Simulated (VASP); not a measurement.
# Ba3Cr2O8: magnetic orders

Is Ba3Cr2O8 a ferromagnet or an antiferromagnet at this level? The start is a cell from a database of measured crystal structures.

Main program and level: VASP 6.6.1; PBE, DFT+U (Cr d 3.5 eV), spin-polarised, from parallel moments; plane waves and PAW (Ba_sv, Cr_pv, O), in the first sound run; inputs show where later runs differ.

### Step 1. Set-up

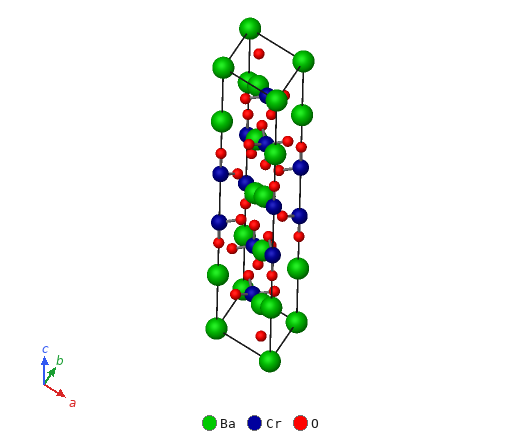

The cell as given, from a free direction (barium green, chromium blue, oxygen red). This picture shows the conventional cell, with its axes. Some periodic images of atoms are drawn too.

As a file:

```cif
data_structure
_symmetry_space_group_name_H-M 'P 1'
_symmetry_Int_Tables_number 1
_cell_length_a 7.8632
_cell_length_b 7.8632
_cell_length_c 7.8632
_cell_angle_alpha 42.853
_cell_angle_beta 42.853
_cell_angle_gamma 42.853
_cell_volume 203.78
loop_
_atom_site_label
_atom_site_type_symbol
_atom_site_fract_x
_atom_site_fract_y
_atom_site_fract_z
_atom_site_occupancy
Ba1 Ba 0.00000 0.00000 0.00000 1
Ba2 Ba 0.20592 0.20592 0.20592 1
Ba3 Ba 0.79408 0.79408 0.79408 1
Cr4 Cr 0.40704 0.40704 0.40704 1
Cr5 Cr 0.59296 0.59296 0.59296 1
O6 O 0.72703 0.24207 0.72703 1
O7 O 0.72703 0.72703 0.24207 1
O8 O 0.24207 0.72703 0.72703 1
O9 O 0.27297 0.75793 0.27297 1
O10 O 0.75793 0.27297 0.27297 1
O11 O 0.27297 0.27297 0.75793 1
O12 O 0.32872 0.32872 0.32872 1
O13 O 0.67128 0.67128 0.67128 1
```

### Step 2. Magnetic order, start order ferro

Each run starts from other signs of the moments at the same geometry and cutoff; gentle mixing helps it keep them. Any wave vector in a name is a fraction of the reciprocal vectors of the first cell as typed.

File INCAR:

```
SYSTEM = Ba3Cr2O8
PREC = Normal
ENCUT = 480
EDIFF = 1E-06
NELM = 150
ISMEAR = -1
SIGMA = 0.05
LREAL = .FALSE.
ALGO = Normal
GGA = PE
NBANDS = 62
ISPIN = 2
MAGMOM = 0 0 0 3 3 0 0 0 0 0 0 0 0
LDAU = .TRUE.
LDAUTYPE = 2
LDAUL = -1 2 -1
LDAUU = 0 3.5 0
LDAUJ = 0 0 0
LDAUPRINT = 1
LASPH = .TRUE.
LMAXMIX = 4
LORBIT = 11
LWAVE = .FALSE.
LCHARG = .TRUE.
KPAR = 4
AMIX = 0.2
BMIX = 1E-04
AMIX_MAG = 0.8
BMIX_MAG = 1E-04
```

File POSCAR:

```
Ba3Cr2O8
1.0
    2.8725000000      1.6584386482      7.1294333333
   -2.8725000000      1.6584386482      7.1294333333
    0.0000000000     -3.3168772965      7.1294333333
Ba Cr O
3 2 8
Direct
    0.0000000000      0.0000000000      0.0000000000
    0.2059240000      0.2059240000      0.2059240000
    0.7940760000      0.7940760000      0.7940760000
    0.4070420000      0.4070420000      0.4070420000
    0.5929580000      0.5929580000      0.5929580000
    0.7270300000      0.2420700000      0.7270300000
    0.7270300000      0.7270300000      0.2420700000
    0.2420700000      0.7270300000      0.7270300000
    0.2729700000      0.7579300000      0.2729700000
    0.7579300000      0.2729700000      0.2729700000
    0.2729700000      0.2729700000      0.7579300000
    0.3287200000      0.3287200000      0.3287200000
    0.6712800000      0.6712800000      0.6712800000
```

File KPOINTS:

```
Automatic mesh
0
Gamma
6 6 6
0 0 0
```

Potentials, in the order of the species: Ba_sv, Cr_pv and O (PBE family, release 64).

On the command line:

```
$ mpirun -np 4 vasp_std
```

The log of the run:

```text
[banner, memory and clock lines left out]
running    4 mpi-ranks, on    1 nodes
 distrk:  each k-point on    1 cores,    4 groups
 distr:  one band on    1 cores,    1 groups

 POSCAR found type information on POSCAR BaCrO
 POSCAR found :  3 types and      13 ions
 LDA part: xc-table for (Slater+PW92), standard interpolation
 POSCAR, INCAR and KPOINTS ok, starting setup
 FFT: planning ... GRIDC
 FFT: planning ... GRID_SOFT
 FFT: planning ... GRID
 WAVECAR not read
 entering main loop
       N       E                     dE             d eps       ncg     rms          rms(c)
DAV:   1     0.102672694480E+04    0.10267E+04   -0.51420E+04  8176   0.152E+03
DAV:   2    -0.106762798275E+02   -0.10374E+04   -0.99799E+03  9920   0.406E+02
DAV:   3    -0.111673874067E+03   -0.10100E+03   -0.10027E+03  9640   0.138E+02
DAV:   4    -0.115228934496E+03   -0.35551E+01   -0.35327E+01 11088   0.241E+01
DAV:   5    -0.115363007787E+03   -0.13407E+00   -0.13377E+00 11976   0.425E+00    0.636E+01
DAV:   6    -0.880411980212E+02    0.27322E+02   -0.10234E+02 11044   0.595E+01    0.199E+01
DAV:   7    -0.892257910489E+02   -0.11846E+01   -0.26660E+01 10804   0.230E+01    0.221E+01
DAV:   8    -0.889441600328E+02    0.28163E+00   -0.18781E+00 11192   0.931E+00    0.125E+01
DAV:   9    -0.893098514171E+02   -0.36569E+00   -0.14686E+00 10382   0.113E+01    0.747E+00
DAV:  10    -0.889494654017E+02    0.36039E+00   -0.48462E-01 10292   0.739E+00    0.749E-01
DAV:  11    -0.889435189242E+02    0.59465E-02   -0.56530E-02  9930   0.119E+00    0.411E-01
DAV:  12    -0.889447154851E+02   -0.11966E-02   -0.17296E-02 10924   0.651E-01    0.259E-01
DAV:  13    -0.889443224289E+02    0.39306E-03   -0.18838E-03 10710   0.300E-01    0.174E-01
DAV:  14    -0.889445095026E+02   -0.18707E-03   -0.16434E-03  9336   0.230E-01    0.686E-02
DAV:  15    -0.889444661870E+02    0.43316E-04   -0.21537E-04 11030   0.762E-02    0.431E-02
DAV:  16    -0.889444688269E+02   -0.26399E-05   -0.60119E-05 10856   0.326E-02    0.250E-02
DAV:  17    -0.889444667766E+02    0.20503E-05   -0.20719E-05 10168   0.270E-02    0.105E-02
DAV:  18    -0.889444669732E+02   -0.19663E-06   -0.50667E-06  8178   0.131E-02
   1 F= -.88944467E+02 E0= -.88905790E+02  d E =-.773541E-01  mag=     2.0000
```

It took 5.6 min on 4 MPI ranks of AMD EPYC 7R43, shared host; peak memory 2.5 GiB; 22 min of CPU time.

The logs omit lines about the potential files and the build; timing stands in the text.

From OUTCAR (step 2):

```text
ion  position               nearest neighbor table
   1  0.000  0.000  0.000-   7 2.76  11 2.76   8 2.76   9 2.76  10 2.76   6 2.76  13 3.32  12 3.32
                            13 3.32  13 3.32  12 3.32  12 3.32   4 3.67   5 3.67   4 3.67   5 3.67
   2  0.206  0.206  0.206-  12 2.63  10 2.82   9 2.82  11 2.82   6 2.93   8 2.93   6 2.93   8 2.93
                             7 2.93   7 2.93   5 3.51   5 3.51   5 3.51   3 3.72   3 3.72   3 3.72
   3  0.794  0.794  0.794-  13 2.63   8 2.82   6 2.82   7 2.82  10 2.93   9 2.93   9 2.93  10 2.93
                            11 2.93  11 2.93   4 3.51   4 3.51   4 3.51   2 3.72   2 3.72   2 3.72
   4  0.407  0.407  0.407-  12 1.68  11 1.71   9 1.71  10 1.71   3 3.51   3 3.51   3 3.51   1 3.67
                             1 3.67   1 3.67
   5  0.593  0.593  0.593-  13 1.68   7 1.71   8 1.71   6 1.71   2 3.51   2 3.51   2 3.51   1 3.67
                             1 3.67   1 3.67
   6  0.727  0.242  0.727-   5 1.71   1 2.76   3 2.82   2 2.93   2 2.93
   7  0.727  0.727  0.242-   5 1.71   1 2.76   3 2.82   2 2.93   2 2.93
   8  0.242  0.727  0.727-   5 1.71   1 2.76   3 2.82   2 2.93   2 2.93
   9  0.273  0.758  0.273-   4 1.71   1 2.76   2 2.82   3 2.93   3 2.93
  10  0.758  0.273  0.273-   4 1.71   1 2.76   2 2.82   3 2.93   3 2.93
  11  0.273  0.273  0.758-   4 1.71   1 2.76   2 2.82   3 2.93   3 2.93
  12  0.329  0.329  0.329-   4 1.68   2 2.63   1 3.32   1 3.32   1 3.32
  13  0.671  0.671  0.671-   5 1.68   3 2.63   1 3.32   1 3.32   1 3.32

  LATTYP: Found a trigonal (rhomboedric) cell.
 ALAT       =     7.8632369069
 COS(alpha) =     0.7331007524

 Subroutine GETGRP returns: Found 12 space group operations
 (whereof 12 operations were pure point group operations)

The static configuration has the point symmetry D_3d.

 Found     32 irreducible k-points:

   k-points           NKPTS =     32   k-points in BZ     NKDIM =     32   number of bands    NBANDS=     62

   dimension x,y,z NGX =    42 NGY =   42 NGZ =   42
   dimension x,y,z NGXF=    84 NGYF=   84 NGZF=   84

   ENCUT  =  480.0 eV  35.28 Ry    5.94 a.u.  14.05 14.05 14.05*2*pi/ulx,y,z

   NELECT =     102.0000    total number of electrons

 k-points in reciprocal lattice and weights: Automatic mesh
   0.00000000  0.00000000  0.00000000       0.005
   0.16666667  0.00000000 -0.00000000       0.028
   0.33333333  0.00000000  0.00000000       0.028
   0.50000000  0.00000000  0.00000000       0.014
   0.16666667  0.16666667 -0.00000000       0.028
   0.33333333  0.16666667  0.00000000       0.056
   0.50000000  0.16666667  0.00000000       0.056
  -0.33333333  0.16666667 -0.00000000       0.056
  -0.16666667  0.16666667  0.00000000       0.028
[...]
-0.33333333  0.50000000  0.33333333       0.028
   0.50000000  0.50000000  0.50000000       0.005

atom =   4  type =  2  l = 2

 onsite density matrix

spin component  1

  0.5648  0.0000 -0.0000 -0.1238 -0.0000
  0.0000  0.6072 -0.0000 -0.0000 -0.1238
 -0.0000 -0.0000  0.4709  0.0000 -0.0000
 -0.1238 -0.0000  0.0000  0.6072 -0.0000
 -0.0000 -0.1238 -0.0000 -0.0000  0.5648

spin component  2

  0.3311 -0.0000  0.0000  0.0959  0.0000
 -0.0000  0.2905 -0.0000  0.0000  0.0959
  0.0000 -0.0000  0.4208 -0.0000 -0.0000
  0.0959  0.0000 -0.0000  0.2905  0.0000
  0.0000  0.0959 -0.0000  0.0000  0.3311

 occupancies and eigenvectors

  o =  0.2127  v =  0.0000  0.0000  0.0000  0.0000  0.0000  0.0000  0.7768 -0.0000  0.0000 -0.6297      0.0000  0.0000  0.0000  0.0000  0.0000  0.0000  0.0000  0.0000  0.0000  0.0000
  o =  0.2127  v =  0.0000  0.0000  0.0000  0.0000  0.0000  0.6297  0.0000 -0.0000 -0.7768 -0.0000      0.0000  0.0000  0.0000  0.0000  0.0000  0.0000  0.0000  0.0000  0.0000  0.0000
  o =  0.4089  v =  0.0000  0.0000  0.0000  0.0000  0.0000 -0.7768  0.0000 -0.0000 -0.6297 -0.0000      0.0000  0.0000  0.0000  0.0000  0.0000  0.0000  0.0000  0.0000  0.0000  0.0000
  o =  0.4089  v =  0.0000  0.0000  0.0000  0.0000  0.0000  0.0000 -0.6297 -0.0000  0.0000 -0.7768      0.0000  0.0000  0.0000  0.0000  0.0000  0.0000  0.0000  0.0000  0.0000  0.0000
  o =  0.4208  v =  0.0000  0.0000  0.0000  0.0000  0.0000  0.0000  0.0000 -1.0000  0.0000  0.0000      0.0000  0.0000  0.0000  0.0000  0.0000  0.0000  0.0000  0.0000  0.0000  0.0000
  o =  0.4604  v = -0.7644  0.0000 -0.0000 -0.6447 -0.0000  0.0000  0.0000  0.0000  0.0000  0.0000      0.0000  0.0000  0.0000  0.0000  0.0000  0.0000  0.0000  0.0000  0.0000  0.0000
  o =  0.4604  v =  0.0000  0.6447  0.0000 -0.0000  0.7644  0.0000  0.0000  0.0000  0.0000  0.0000      0.0000  0.0000  0.0000  0.0000  0.0000  0.0000  0.0000  0.0000  0.0000  0.0000
  o =  0.4709  v =  0.0000 -0.0000  1.0000 -0.0000 -0.0000  0.0000  0.0000  0.0000  0.0000  0.0000      0.0000  0.0000  0.0000  0.0000  0.0000  0.0000  0.0000  0.0000  0.0000  0.0000
  o =  0.7115  v =  0.0000  0.7644  0.0000  0.0000 -0.6447  0.0000  0.0000  0.0000  0.0000  0.0000      0.0000  0.0000  0.0000  0.0000  0.0000  0.0000  0.0000  0.0000  0.0000  0.0000
  o =  0.7115  v = -0.6447 -0.0000  0.0000  0.7644  0.0000  0.0000  0.0000  0.0000  0.0000  0.0000      0.0000  0.0000  0.0000  0.0000  0.0000  0.0000  0.0000  0.0000  0.0000  0.0000

atom =   5  type =  2  l = 2

 onsite density matrix

spin component  1

  0.5648  0.0000 -0.0000 -0.1238 -0.0000
  0.0000  0.6072 -0.0000  0.0000 -0.1238
 -0.0000 -0.0000  0.4709 -0.0000 -0.0000
 -0.1238  0.0000 -0.0000  0.6072 -0.0000
 -0.0000 -0.1238 -0.0000 -0.0000  0.5648

spin component  2

  0.3311 -0.0000 -0.0000  0.0959 -0.0000
 -0.0000  0.2905 -0.0000 -0.0000  0.0959
 -0.0000 -0.0000  0.4208  0.0000 -0.0000
  0.0959 -0.0000  0.0000  0.2905  0.0000
 -0.0000  0.0959 -0.0000  0.0000  0.3311

 occupancies and eigenvectors

  o =  0.2127  v =  0.0000  0.0000  0.0000  0.0000  0.0000  0.0000 -0.7768  0.0000  0.0000  0.6297      0.0000  0.0000  0.0000  0.0000  0.0000  0.0000  0.0000  0.0000  0.0000  0.0000
  o =  0.2127  v =  0.0000  0.0000  0.0000  0.0000  0.0000  0.6297  0.0000  0.0000 -0.7768  0.0000      0.0000  0.0000  0.0000  0.0000  0.0000  0.0000  0.0000  0.0000  0.0000  0.0000
  o =  0.4089  v =  0.0000  0.0000  0.0000  0.0000  0.0000 -0.7768  0.0000  0.0000 -0.6297  0.0000      0.0000  0.0000  0.0000  0.0000  0.0000  0.0000  0.0000  0.0000  0.0000  0.0000
  o =  0.4089  v =  0.0000  0.0000  0.0000  0.0000  0.0000  0.0000 -0.6297 -0.0000 -0.0000 -0.7768      0.0000  0.0000  0.0000  0.0000  0.0000  0.0000  0.0000  0.0000  0.0000  0.0000
  o =  0.4208  v =  0.0000  0.0000  0.0000  0.0000  0.0000  0.0000  0.0000 -1.0000 -0.0000  0.0000      0.0000  0.0000  0.0000  0.0000  0.0000  0.0000  0.0000  0.0000  0.0000  0.0000
  o =  0.4604  v = -0.7644  0.0000 -0.0000 -0.6447 -0.0000  0.0000  0.0000  0.0000  0.0000  0.0000      0.0000  0.0000  0.0000  0.0000  0.0000  0.0000  0.0000  0.0000  0.0000  0.0000
  o =  0.4604  v =  0.0000  0.6447  0.0000  0.0000  0.7644  0.0000  0.0000  0.0000  0.0000  0.0000      0.0000  0.0000  0.0000  0.0000  0.0000  0.0000  0.0000  0.0000  0.0000  0.0000
  o =  0.4709  v =  0.0000 -0.0000  1.0000 -0.0000 -0.0000  0.0000  0.0000  0.0000  0.0000  0.0000      0.0000  0.0000  0.0000  0.0000  0.0000  0.0000  0.0000  0.0000  0.0000  0.0000
  o =  0.7115  v =  0.0000  0.7644  0.0000  0.0000 -0.6447  0.0000  0.0000  0.0000  0.0000  0.0000      0.0000  0.0000  0.0000  0.0000  0.0000  0.0000  0.0000  0.0000  0.0000  0.0000
  o =  0.7115  v = -0.6447 -0.0000  0.0000  0.7644  0.0000  0.0000  0.0000  0.0000  0.0000  0.0000      0.0000  0.0000  0.0000  0.0000  0.0000  0.0000  0.0000  0.0000  0.0000  0.0000

 average (electrostatic) potential at core
       1 -35.4272       2 -35.5335       3 -35.5335       4 -74.6615       5 -74.6615
       6 -71.9780       7 -71.9780       8 -71.9780       9 -71.9780      10 -71.9780
      11 -71.9780      12 -72.0305      13 -72.0305

 E-fermi :   3.5382

 spin component 1
 k-point     1 :       0.0000    0.0000    0.0000
  band No.  band energies     occupation
    ...
     50       1.2517      1.00000
     51       3.5036      0.66666
     52       3.5036      0.66666
     53       3.5210      0.58539
     54       3.5210      0.58539
     55       5.8346      0.00000
     56       5.9474      0.00000
     57       5.9474      0.00000
     58       6.0707      0.00000
     59       6.0707      0.00000
    ...

 k-point     2 :       0.1667    0.0000   -0.0000
  band No.  band energies     occupation
    ...
     49       1.0420      1.00000
     50       1.1630      1.00000
     51       3.4231      0.90907
     52       3.5141      0.61813
     53       3.5360      0.51096
     54       3.6176      0.16962
     55       5.7730      0.00000
     56       5.8397      0.00000
     57       5.8699      0.00000
     58       5.9480      0.00000
    ...

 k-point     3 :       0.3333    0.0000    0.0000
  band No.  band energies     occupation
    ...
     47       0.9009      1.00000
     48       1.0161      1.00000
     49       1.0968      1.00000
     50       1.1344      1.00000
     51       3.2419      0.99734
     52       3.5865      0.27585
     53       3.5986      0.23005
     54       3.7352      0.01910
     55       5.5185      0.00000
     56       5.6346      0.00000
    ...

 k-point     4 :       0.5000    0.0000    0.0000
  band No.  band energies     occupation
    ...
     47       0.8715      1.00000
     48       1.0230      1.00000
     49       1.1378      1.00000
     50       1.1413      1.00000
     51       3.1504      0.99957
     52       3.6300      0.13755
     53       3.6388      0.11807
     54       3.7788      0.00807
     55       5.3885      0.00000
     56       5.5266      0.00000
    ...

 k-point     5 :       0.1667    0.1667   -0.0000
  band No.  band energies     occupation
    ...
     48       1.0770      1.00000
     49       1.0775      1.00000
     50       1.1638      1.00000
     51       3.4394      0.87836
     52       3.5193      0.59344
     53       3.5467      0.45757
     54       3.5760      0.31978
     55       5.7299      0.00000
     56       5.8176      0.00000
     57       5.9038      0.00000
    ...

 k-point     6 :       0.3333    0.1667    0.0000
  band No.  band energies     occupation
    ...
     47       0.9181      1.00000
     48       1.0121      1.00000
     49       1.0843      1.00000
     50       1.1335      1.00000
     51       3.3318      0.98416
     52       3.5569      0.40778
     53       3.5636      0.37564
     54       3.6685      0.06883
     55       5.5582      0.00000
     56       5.6582      0.00000
    ...

  Total        5.1149847      5.1149847      7.0668572      0.0000000     -0.0000000      0.0000000
  in kB       40.2151055     40.2151055     55.5611449      0.0000000     -0.0000000      0.0000000
  external PRESSURE =      45.3304520 kB  Pullay stress =       0.0000000 kB

  energy-cutoff  :      480.00
  volume of cell :      203.78
      direct lattice vectors                 reciprocal lattice vectors
     2.872500000  1.658438648  7.129433333     0.174064404  0.100496130  0.046754534
    -2.872500000  1.658438648  7.129433333    -0.174064404  0.100496130  0.046754534
     0.000000000 -3.316877296  7.129433333     0.000000000 -0.200992261  0.046754534

 POSITION                                       TOTAL-FORCE (eV/Angst)
 -----------------------------------------------------------------------------------
      0.00000      0.00000      0.00000         0.000000     -0.000000      0.000000
      0.00000     -0.00000      4.40436         0.000000     -0.000000      0.007235
      0.00000     -0.00000     16.98394         0.000000      0.000000     -0.007235
      0.00000     -0.00000      8.70594         0.000000     -0.000000      0.510763
      0.00000     -0.00000     12.68236         0.000000      0.000000     -0.510763
      1.39305     -0.80428     12.09245         0.323687     -0.186881     -0.159908
      0.00000      1.60855     12.09245         0.000000      0.373761     -0.159908
     -1.39305     -0.80428     12.09245        -0.323687     -0.186881     -0.159908
     -1.39305      0.80428      9.29585        -0.323687      0.186881      0.159908
      1.39305      0.80428      9.29585         0.323687      0.186881      0.159908
      0.00000     -1.60855      9.29585         0.000000     -0.373761      0.159908
      0.00000     -0.00000      7.03076         0.000000      0.000000     -0.933027
      0.00000     -0.00000     14.35754         0.000000     -0.000000      0.933027
 -----------------------------------------------------------------------------------
    total drift:                               -0.000000     -0.000000      0.000000

  FREE ENERGIE OF THE ION-ELECTRON SYSTEM (eV)
  ---------------------------------------------------
  free  energy   TOTEN  =       -88.9444669732 eV

  energy  without entropy=      -88.8671128398  energy(sigma->0) =      -88.90578991

 total charge
# of ion       s       p       d       tot
------------------------------------------
    1        1.997   5.633   0.242   7.872
    2        2.000   5.635   0.267   7.902
    3        2.000   5.635   0.267   7.902
    4        0.513   6.614   4.422  11.549
    5        0.513   6.614   4.422  11.549
    6        1.582   3.427   0.000   5.008
    7        1.582   3.427   0.000   5.008
    8        1.582   3.427   0.000   5.008
    9        1.582   3.427   0.000   5.008
   10        1.582   3.427   0.000   5.008
   11        1.582   3.427   0.000   5.008
   12        1.586   3.416   0.000   5.002
   13        1.586   3.416   0.000   5.002
--------------------------------------------------
tot         19.686  57.523   9.619  86.828

 magnetization (x)
# of ion       s       p       d       tot
------------------------------------------
    1        0.001  -0.004   0.002   0.000
    2        0.001  -0.002   0.007   0.006
    3        0.001  -0.002   0.007   0.006
    4        0.008   0.008   1.150   1.166
    5        0.008   0.008   1.150   1.166
    6       -0.001  -0.046   0.000  -0.047
    7       -0.001  -0.046   0.000  -0.047
    8       -0.001  -0.046   0.000  -0.047
    9       -0.001  -0.046   0.000  -0.047
   10       -0.001  -0.046   0.000  -0.047
   11       -0.001  -0.046   0.000  -0.047
   12       -0.001  -0.049   0.000  -0.050
   13       -0.001  -0.049   0.000  -0.050
--------------------------------------------------
tot          0.013  -0.366   2.317   1.963

[... 6 further parts left out ...]
```

The magnetic state follows from one typed start and may not be the lowest. Harder data sets than Ba_sv exist (the GW ones), and pressures, volumes and forces can shift noticeably with them.

Numbers from this step:

- electronic cycles: 18
- electrons: 102
- free energy (TOTEN): -88.9445 eV
- energy at zero smearing: -88.9058 eV
- Fermi energy: 3.538 eV
- moment of the cell, from the last line of the log: 2 μB
- metallic: yes

Spin moment in the PAW sphere by atom:

| atom | spin moment in the PAW sphere (μB) |
| --- | --- |
| Ba1 | 0.00 |
| Ba2 | 0.01 |
| Ba3 | 0.01 |
| Cr4 | 1.17 |
| Cr5 | 1.17 |
| O6 | -0.05 |
| O7 | -0.05 |
| O8 | -0.05 |
| O9 | -0.05 |
| O10 | -0.05 |
| O11 | -0.05 |
| O12 | -0.05 |
| O13 | -0.05 |

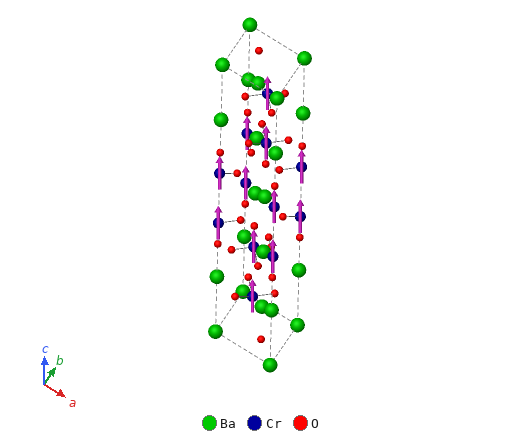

Spin moment in the PAW sphere as arrows, the longest 1.17 μB. Up and down stand for the sign. Arrows give size and sign along the axis of quantisation, drawn up and down the page. Some periodic images of atoms are drawn too.

Force by atom:

| atom | x (eV/Å) | y (eV/Å) | z (eV/Å) | size |
| --- | --- | --- | --- | --- |
| Ba1 | 0.000 | 0.000 | 0.000 | 0.000 |
| Ba2 | 0.000 | 0.000 | 0.007 | 0.007 |
| Ba3 | 0.000 | 0.000 | -0.007 | 0.007 |
| Cr4 | 0.000 | 0.000 | 0.511 | 0.511 |
| Cr5 | 0.000 | 0.000 | -0.511 | 0.511 |
| O6 | 0.324 | -0.187 | -0.160 | 0.407 |
| O7 | 0.000 | 0.374 | -0.160 | 0.407 |
| O8 | -0.324 | -0.187 | -0.160 | 0.407 |
| O9 | -0.324 | 0.187 | 0.160 | 0.407 |
| O10 | 0.324 | 0.187 | 0.160 | 0.407 |
| O11 | 0.000 | -0.374 | 0.160 | 0.407 |
| O12 | 0.000 | 0.000 | -0.933 | 0.933 |
| O13 | 0.000 | 0.000 | 0.933 | 0.933 |

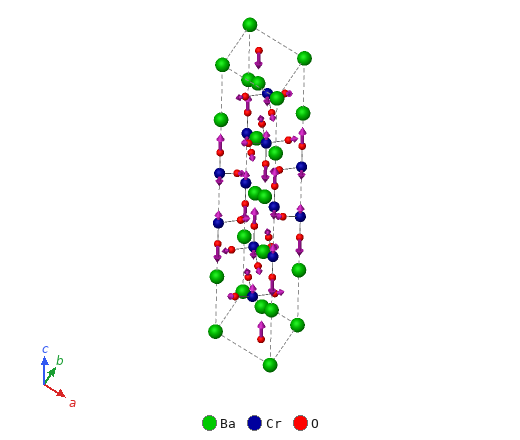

Force as arrows, the longest 0.933 eV/Å. Some periodic images of atoms are drawn too.

(Continued in part 2 of 2.)

[Lines on the potential files, build, host, timing and source positions are cut from VASP's logs without a mark.]

[Logs are printed without paths, hosts, clocks, repeated set-up lines and the standing remarks that a program may print on its own settings, such as how far it seeks lower states.]

[Hosts, paths, dates, database ids (printed as entryN), source tags and the programs' standing remarks are cut or masked in the printed files.]

[Runs that stopped without an error message from VASP are left out.]

[In band tables of VASP the shares of atoms and orbitals are scaled to a sum of 1 inside the atoms' spheres.]
